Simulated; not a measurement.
# Cost against accuracy in the optics of MoI2O2 (model structure)

Aim: to see which settings the spectrum of MoI2O2 (model structure) depends on, and what each costs. The cell was made here by substitution or stacking, whether or not such a phase is known.

Method: DFT, PBE, plane-wave PAW, default files, scalar-relativistic, independent-particle optical response without local fields.

### Step 1. The starting structure

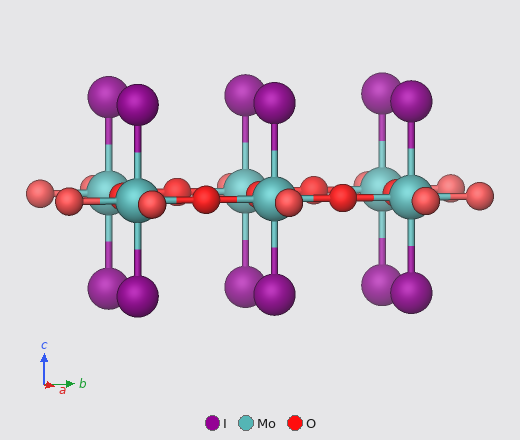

The cell as given, from the side, with the c axis up (iodine purple, molybdenum teal, oxygen red). 1×2×1 cells are drawn. Some periodic images of atoms are drawn too.

The cell holds 5 atoms: 2 I, 1 Mo and 2 O. Cell: a = 3.701 Å, b = 3.856 Å, c = 34.355 Å, α = 90.0°, β = 90.0°, γ = 90.0°. All W replaced by Mo in a single layer of WI2O2. Vacuum lies along c. The height across the vacuum is the one that the program set for its solve, not the one typed.

Structure file:

```cif
data_structure
_symmetry_space_group_name_H-M 'P 1'
_symmetry_Int_Tables_number 1
_cell_length_a 3.7012
_cell_length_b 3.8557
_cell_length_c 34.3554
_cell_angle_alpha 90.000
_cell_angle_beta 90.000
_cell_angle_gamma 90.000
_cell_volume 490.29
loop_
_atom_site_label
_atom_site_type_symbol
_atom_site_fract_x
_atom_site_fract_y
_atom_site_fract_z
_atom_site_occupancy
I1 I 0.00000 0.00000 0.38746 1
I2 I 0.00000 0.00000 0.23384 1
Mo3 Mo 0.00000 0.00000 0.31065 1
O4 O 0.50000 0.00000 0.31065 1
O5 O 0.00000 0.50000 0.31065 1
```

### Step 2. Relaxation

The structure was built or cut out here, so it is relaxed before any spectrum is computed.

This step: DFT, PBE, plane-wave PAW, default files, scalar-relativistic, relaxation.

Contents of input.yaml:

```yaml
crystal:
  lattice:
    - [3.70121734, 0.0, 0.0]
    - [0.0, 3.85574741, 0.0]
    - [0.0, 0.0, 21.34500075]
  atoms:
    - { symbol: I, position: [0.0, 0.0, 0.62362897] }
    - { symbol: I, position: [0.0, 0.0, 0.37637103] }
    - { symbol: Mo, position: [0.0, 0.0, 0.5] }
    - { symbol: O, position: [0.5, 0.0, 0.5] }
    - { symbol: O, position: [0.0, 0.5, 0.5] }
  periodic: [true, true, false]
kpoints:
  mp_grid: { grid: [7, 7, 1] }
scf:
  occupations: { method: fermi_dirac, width: 0.05 }
hamiltonian:
  xc: pbe
  pseudopotentials: { kind: paw }
output:
  forces: true
  stress: true
relax:
  f_tol: 0.02
  max_steps: 50
  cell: {}
```

Started as:

```
$ dft run input.yaml --threads 4 --pin off --max-ram 8192MiB --backend cpu --events-out ev --progress --plain --runs-dir out
```

Numbers of over 12 decimals in the logs are rounded to 6 here.

What it wrote:

```text
[...]
cell:  # Å, volume = 496.3490 Å³
    - [3.800934, 0, 0]
    - [0, 3.801030, 0]
    - [0, 0, 34.355442]
  atoms:
    - { symbol: I, position: [-1.5013475608634998e-18, 0, 0.390374] }
    - { symbol: I, position: [1.5013475608634998e-18, 0, 0.230925] }
    - { symbol: Mo, position: [0, 0, 0.310649] }
    - { symbol: O, position: [0.500000, 0, 0.310649] }
    - { symbol: O, position: [0, 0.5, 0.310649] }
[key lines of the parts left out:]
SCF converged after 8 iterations
Free energy (F): -21117.410421 eV
Fermi energy:    -5.301892 eV
P = ½ c Tr σ = 0.0007 N/m
```

The job ended after 29 s (4 threads of Arm Neoverse V2, shared host; peak memory 0.95 GiB; 1.8 min of CPU time).

With the open boundary the program solves in a cell lengthened to 34.4 Å along the normal; volumes below are of that cell.

Step by step:

```
step  energy less that of the first step (eV)  largest force component (eV/Å)  volume (Å³)
   1                                   0.0000                          1.0092       490.29
   2                                  -0.1239                          0.5290       496.06
   3                                  -0.1745                          0.1548       495.93
   4                                  -0.1788                          0.0023       496.92
   5                                  -0.1792                          0.0005       496.10
  6*                                  -0.1823                          0.0005       496.10
   7                                  -0.1823                          0.0000       496.35
  8*                                  -0.1823                          0.0000       496.35
```

Relaxation steps marked * repeat the geometry before them on a plane-wave basis chosen anew for their cell, so energy and pressure can jump there.

The run keeps the 8 symmetry operations that it works with, so distortions that break them were not tested.

```
cell as run  before  after  change
      a (Å)   3.701  3.801  +2.7 %
      b (Å)   3.856  3.801  -1.4 %
```

The atoms that moved most (Å, along periodic axes as changes of fractional coordinates times the final cell, across vacuum about the mean position):

```
atom     dx     dy      dz  length
  I2  0.000  0.000  -0.100   0.100
  I1  0.000  0.000   0.100   0.100
```

The relaxed structure:

```xyz
5
Lattice="3.8009 0.0000 0.0000 0.0000 3.8010 0.0000 0.0000 0.0000 34.3554" Properties=species:S:1:pos:R:3
I     0.0000    0.0000   13.4115
I     0.0000    0.0000    7.9335
Mo    0.0000    0.0000   10.6725
O     1.9005    0.0000   10.6725
O     0.0000    1.9005   10.6725
```

The relaxation ends with a largest force component of 4.4e-5 eV/Å.

### Step 3. Spectrum

The spectrum is a sum over vertical transitions between filled and empty bands at the fixed density, so many empty bands are needed.

This step: DFT, PBE, plane-wave PAW, default files, scalar-relativistic, independent-particle optical response without local fields.

Contents of input.yaml:

```yaml
crystal:
  lattice:
    - [3.800933724, 0.0, 0.0]
    - [0.0, 3.8010304991, 0.0]
    - [0.0, 0.0, 20.48]
  atoms:
    - { symbol: I, position: [0.0, 0.0, 0.6337384332] }
    - { symbol: I, position: [0.0, 0.0, 0.3662615668] }
    - { symbol: Mo, position: [0.0, 0.0, 0.5] }
    - { symbol: O, position: [0.5, 0.0, 0.5] }
    - { symbol: O, position: [0.0, 0.5, 0.5] }
kpoints:
  mp_grid: { grid: [9, 9, 1] }
scf:
  occupations: { method: fermi_dirac, width: 0.1 }
hamiltonian:
  xc: pbe
  pseudopotentials: { kind: paw }
output:
  optics:
    e_range: [0, 10]
    de: 0.05
    sigma: 0.1
    drude_damping: 0.05
    nscf_kmesh: { grid: [14, 14, 1] }
    bands: { spectra_wanted_up_to: 10 }
```

What it wrote:

```text
[...]
Crystal: 5 atoms, lattice volume = 295.884 Å³
Basis set: ecut = 420 eV, 5813 PW (Γ)
Bands: 36, of which v1, the nominal top of the filled ones, is band 30 counted from 1 (29 counted from 0)
[...]
k-points: 25 of 81
[...]
SCF 1 converged in 12 iterations: F = -21117.449866 eV  dr2 = 1.45e-12
[...]
SCF converged after 12 iterations
Free energy (F): -21117.449866 eV
[...]
Fermi energy:    -0.374199 eV
[...]
(head of the table of spectra)
# intraband_term = drude
# n_periodic_directions = 2
# eps1_interband_at_0(xx yy zz xy xz yz) = 16.707971 16.707422 10.466423 0.000000 0.000000 0.000000
# eps1_interband_at_0_completed(xx yy zz) = 16.767853 16.767302 10.530799
# k_sum = mesh_cells
# eps2_relative_error = 0.0023
# drude_weight_relative_error = 0.0083
# eps1_interband_at_0_relative_error = 0.0062
# f_sum_interband_n_eff(xx yy zz) = 29.240111 29.240206 28.154626
# f_sum_interband_n_eff_momentum_only(xx yy zz) = 23.809491 23.809528 23.385296
# fermi_ev = -0.370706
# fermi_mp_grid = 14 14 1
# fermi_mp_shift = 0 0 0
# occupation_method = fermi_dirac
# smearing_width_ev = 1e-1
# drude_damping_ev = 5e-2
# drude_plasma_energy_squared_ev2(xx yy zz xy xz yz) = 2.627745 2.626605 0.000000 0.000000 0.000000 0.000000
# drude_plasma_energy_ev(xx yy zz) = 1.621032 1.620680 0.000000
# f_sum_intraband_n_eff(xx yy zz) = 0.563885 0.563640 0.000000
# f_sum_n_eff(xx yy zz) = 29.803996 29.803846 28.154626 of n_electrons = 60.000000
```

Run time: 89 s. Hardware: 4 threads; peak memory 2.1 GiB; 5.6 min of CPU time.

Numbers from this step:

```
strongest absorbance peak                           : 1.312 eV
peak absorbance                                     : 30.03 %
bands summed                                        : 77
spectra valid up to                                 : 16.65 eV
program's estimate of the k-sum error in Im epsilon : 0.23 %
electrons in the f-sum                              : 29.80
```

The absorbance of the free sheet, E ∥ x or y has structure finer than the step of the table below, so its rows give means over 0.5 eV, whole bins alone (the curve runs from 0.3 to 10 eV). Peaks (eV: height): 1.30: 29.9, 8.30: 18.0.

Absorbance of the free sheet, E ∥ x or y against photon energy; means over each step:

```
photon energy (eV)  absorbance of the free sheet, E ∥ x or y (%)
               1.0                                          4.35
               1.5                                          18.3
               2.0                                          4.53
               2.5                                          3.33
               3.0                                          3.13
               3.5                                          3.41
               4.0                                          4.03
               4.5                                          5.18
               5.0                                          2.93
               5.5                                          4.41
               6.0                                          4.97
               6.5                                          4.14
               7.0                                          5.66
               7.5                                          10.1
               8.0                                          15.7
               8.5                                          16.7
               9.0                                          15.5
               9.5                                          16.6
```

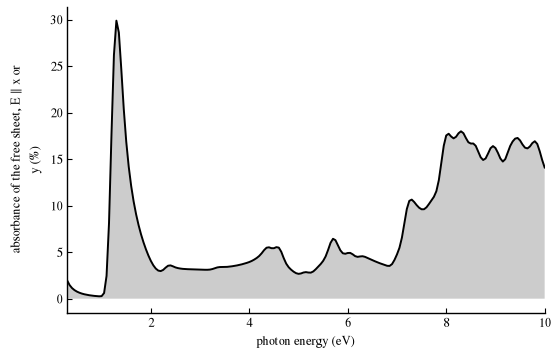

Absorbance of the free sheet, E ∥ x or y against photon energy.

### Step 4. Biaxial strain, x -2.0 %, y -2.0 %

How does the response follow a deformation of the cell?

input.yaml, as its differences from that of step 3:

```diff
@@ -2,4 +2,4 @@
   lattice:
-    - [3.800933724, 0.0, 0.0]
-    - [0.0, 3.8010304991, 0.0]
+    - [3.7249150495, 0.0, 0.0]
+    - [0.0, 3.7250098892, 0.0]
     - [0.0, 0.0, 20.48]
```

What it wrote:

```text
[...]
Crystal: 5 atoms, lattice volume = 284.167 Å³
Basis set: ecut = 420 eV, 5541 PW (Γ)
Bands: 36, of which v1, the nominal top of the filled ones, is band 30 counted from 1 (29 counted from 0)
[...]
k-points: 25 of 81
[...]
SCF 1 converged in 11 iterations: F = -21117.356756 eV  dr2 = 4.92e-12
[...]
SCF converged after 11 iterations
Free energy (F): -21117.356756 eV
[...]
Fermi energy:    -0.016396 eV
[...]
(head of the table of spectra)
# intraband_term = drude
# n_periodic_directions = 2
[...]
# eps1_interband_at_0_completed(xx yy zz) = 18.125696 18.124889 10.772568
# k_sum = mesh_cells
# eps2_relative_error = 0.0026
# drude_weight_relative_error = 0.0085
# eps1_interband_at_0_relative_error = 0.0047
# f_sum_interband_n_eff(xx yy zz) = 29.232111 29.232238 28.180319
# f_sum_interband_n_eff_momentum_only(xx yy zz) = 23.675282 23.675437 23.341221
# fermi_ev = -0.009867
# fermi_mp_grid = 14 14 1
# fermi_mp_shift = 0 0 0
# occupation_method = fermi_dirac
# smearing_width_ev = 1e-1
# drude_damping_ev = 5e-2
[...]
# drude_plasma_energy_ev(xx yy zz) = 1.777377 1.776982 0.000000
# f_sum_intraband_n_eff(xx yy zz) = 0.651056 0.650767 0.000000
# f_sum_n_eff(xx yy zz) = 29.883167 29.883005 28.180319 of n_electrons = 60.000000
```

Elapsed: 1.8 min, on 4 threads; peak memory 2 GiB; 7 min of CPU time.

Numbers from this step:

| Quantity | Value |
| --- | --- |
| strongest absorbance peak | 1.349 eV |
| peak absorbance | 31.33 % |
| bands summed | 76 |
| spectra valid up to | 16.61 eV |
| program's estimate of the k-sum error in Im epsilon | 0.26 % |
| electrons in the f-sum | 29.88 |

The atoms keep their fractional positions in the strained cell; they aren't relaxed.

The absorbance of the free sheet has structure finer than the step of the table below, so its rows give means over 0.5 eV, whole bins alone (the curve runs from 0.3 to 10 eV). Peaks (eV: height): base run 1.30: 29.9, 8.30: 18.0; biaxial strain, x -2.0 %, y -2.0 % 1.35: 31.3, 8.30: 18.2, 9.75: 18.7.

The runs together. Absorbance of the free sheet against photon energy; means over each step:

```
photon energy (eV)  base run (%)  biaxial strain, x -2.0 %, y -2.0 % (%)
               1.0          4.35                                    3.04
               1.5          18.3                                    20.6
               2.0          4.53                                    5.33
               2.5          3.33                                    2.87
               3.0          3.13                                    2.71
               3.5          3.41                                    3.06
               4.0          4.03                                    3.49
               4.5          5.18                                    4.78
               5.0          2.93                                    5.54
               5.5          4.41                                    4.58
               6.0          4.97                                    4.74
               6.5          4.14                                    4.25
               7.0          5.66                                    6.34
               7.5          10.1                                    9.43
               8.0          15.7                                    16.3
               8.5          16.7                                    16.6
               9.0          15.5                                    15.7
               9.5          16.6                                    16.9
```

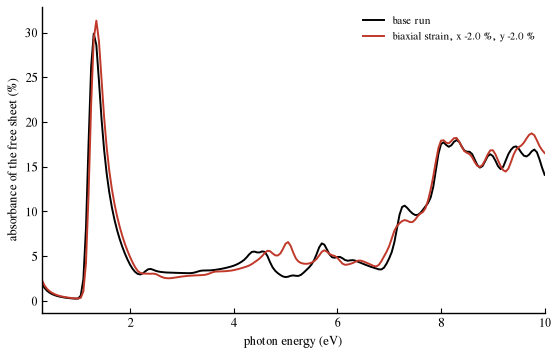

Absorbance of the free sheet against photon energy.

The strongest peak goes from 1.31 to 1.35 eV, at about the same cost.

### Step 5. Outcome

```yaml
strongest_absorbance_peak: 1.31 eV
peak_absorbance: 30.0 %
```

What this shows: In the base run the highest peak of the absorbance, the carriers’ rise at the lowest energies apart, is 30.0 % of normally incident light, at 1.31 eV (E ∥ x, up to 10 eV). The carriers' damping of 0.05 eV is typed, not computed; it shapes the response at the lowest energies. The run has no spin polarisation; magnetic order or correlation, untested here, could change the spectrum. Spin-orbit coupling is left out although heavy atoms are present. In the base run the cell is 20.5 Å high, and the in-plane polarisability is (ε − 1) times that height over 4π; a run in another cell uses its own height. The Fermi-Dirac width of 0.1 eV acts as an electron temperature of 1200 K in the carriers' term.

[Logs are printed without paths, hosts, clocks, repeated set-up lines and the standing remarks that a program may print on its own settings, such as how far it seeks lower states.]

[Hosts, paths, dates, database ids (printed as entryN), source tags and the programs' standing remarks are cut or masked in the printed files.]
